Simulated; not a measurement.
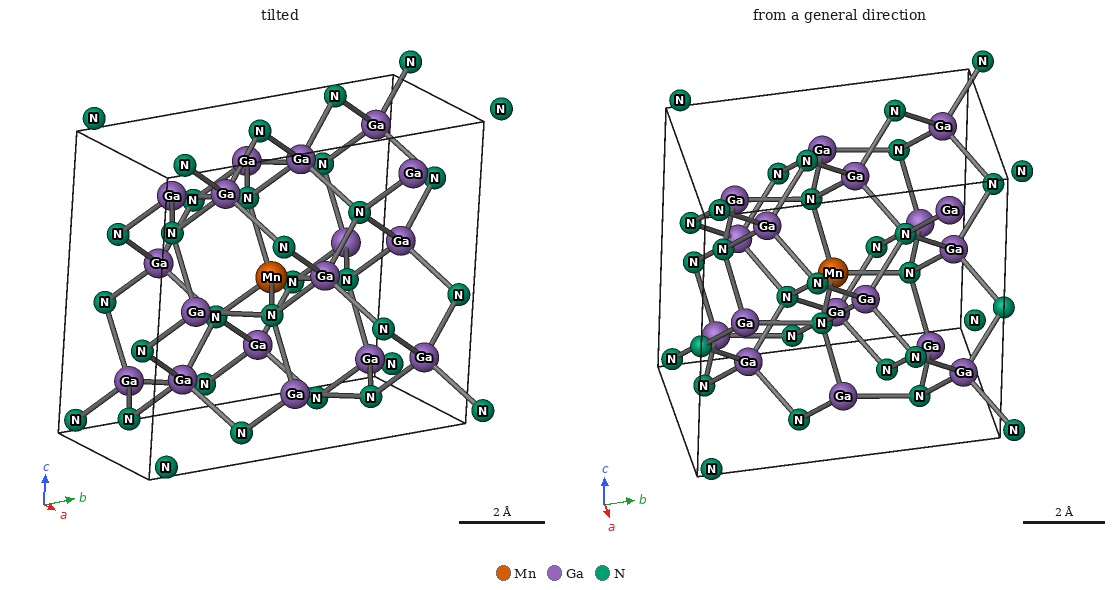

View slightly off an axis and from a general direction, drawn as a ball-and-stick model. Atoms at the boundary of the supercell (the box) are drawn once for each face, edge or corner they touch. The host is GaN, in a cell of 36 sites, and the cell is neutral.

> Which defect is modelled here, and what are its neighbours?

Manganese on a gallium site (a substitutional impurity). It is bonded to four N in a tetrahedral arrangement at about 2.0 Å.

Method: DFT PBE, scalar-relativistic, plane waves, PAW; a plane-wave cutoff of 420 eV, a 2×2×2 grid in reciprocal space, Gaussian smearing of 0.01 eV, collinear spins.

> Does the cell have a net magnetic moment?

Yes, 4.0 μB in the cell.

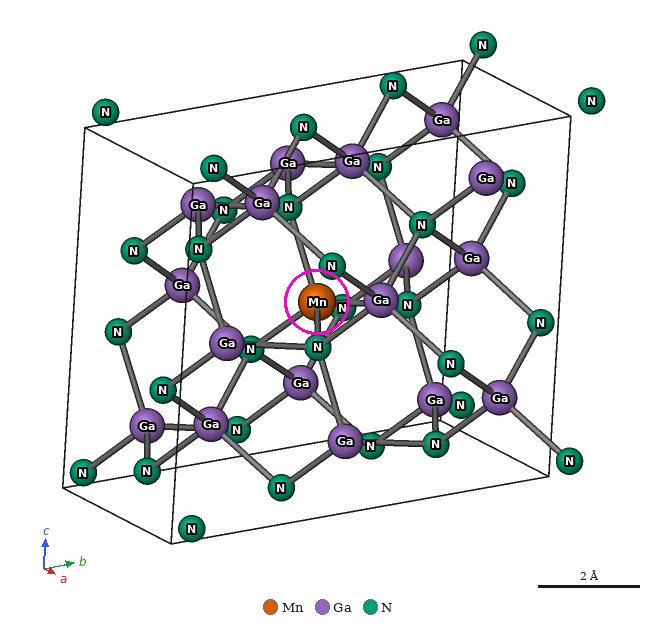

The same cell with a ring at the defect's site.

The atoms were relaxed in the host's cell with the program, DFT PBE, scalar-relativistic, plane waves, PAW.

The PBE relaxation behind this (36 atoms in its input) took 75 s of wall time on 4 threads of AMD EPYC (Zen 3), with a peak memory of 2.1 GiB. The machine was shared, and the program was a development build.
